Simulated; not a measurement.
# Zone-centre vibrations of CsCaBr₃

CsCaBr₃ (space group Pm3̄m, No. 221), with a = 5.526 Å. The modes were computed with LDA by linear response (a plane-wave cutoff of 980 eV and 4 × 4 × 4 k-points). Each line is drawn with a width of 8 cm⁻¹, chosen for the plot; the lines are those of transverse modes, and the longitudinal ones of polar modes lie higher.

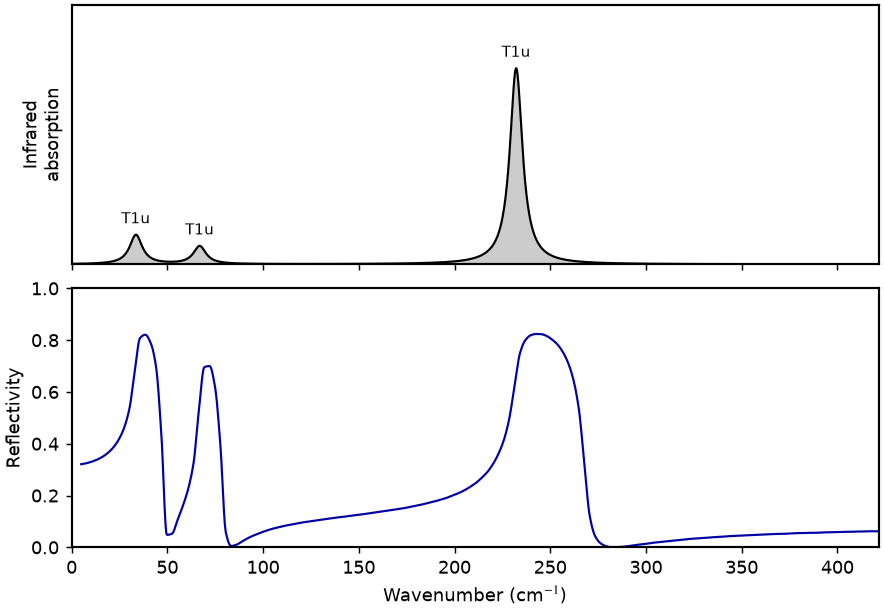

The primitive cell has five atoms, so there are 12 optical modes at the zone centre; they fall on four frequencies. In the infrared spectrum the T1u mode at 232.2 cm⁻¹ stands out. No mode appears in both spectra, as must be in a crystal with inversion symmetry. The mode at 36 cm⁻¹ has next to no strength in either spectrum. The vibrations raise the dielectric constant from 3.31 (electrons alone) to 12.91. More than 80 % of the light is reflected from about 35 to 40 cm⁻¹ and from about 235 to 250 cm⁻¹: reststrahlen bands. The reflectivity treats each mode as an oscillator whose damping is assumed to be 2 % of its frequency.

The run says nothing on whether this crystal structure is the stable one.

Measured cost: 4.7 min on 4 threads of Arm Neoverse V1, shared host (DFPT phonons and Raman tensors, LDA, CsCaBr3, 5 atoms, k-mesh 4×4×4, cutoff 979.6 eV).
